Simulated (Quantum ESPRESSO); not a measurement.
# Infrared and Raman lines of CdTe

CdTe (space group F4̄3m, No. 216), a = 6.404 Å. The modes were computed with LDA in Quantum ESPRESSO, at the computed lattice constants. Each line is drawn with a width of 4 cm⁻¹, chosen for the plot; the lines are those of transverse modes, and the longitudinal ones of polar modes lie higher.

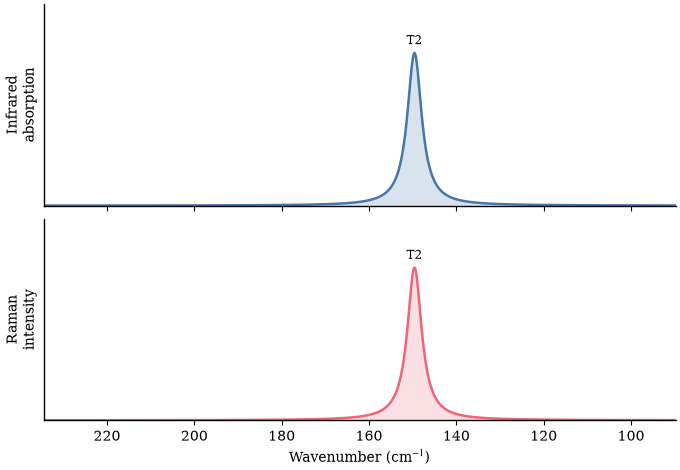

With two atoms in the primitive cell there are 3 optical modes. The two transverse ones lie at 149.6 cm⁻¹; the longitudinal one is lifted by its electric field. The crystal lacks a centre of inversion, which lets a mode appear in both spectra: 150 cm⁻¹.

Wall times in the study that this comes from, which may hold more runs than are used here (LDA, CdTe, 2 atoms, k-mesh 6×6×6, cutoff 94 Ry), on shared hosts:

| program | run | hardware | wall time |
| --- | --- | --- | --- |
| Quantum ESPRESSO's pw.x | SCF | 8 MPI ranks of Arm Neoverse V1 | 8.4 s |
| Quantum ESPRESSO's ph.x | phonons by linear response | 8 MPI ranks of Arm Neoverse V1 | 14 min |
| Quantum ESPRESSO's dynmat.x | zone-centre modes, IR and Raman | 1 thread of Arm Neoverse V1 | 0.46 s |

Each time is that of one step. Some steps read the files of earlier runs, which need not all be listed here.

[This study's Quantum ESPRESSO runs used a patched development version (8.0dev).]
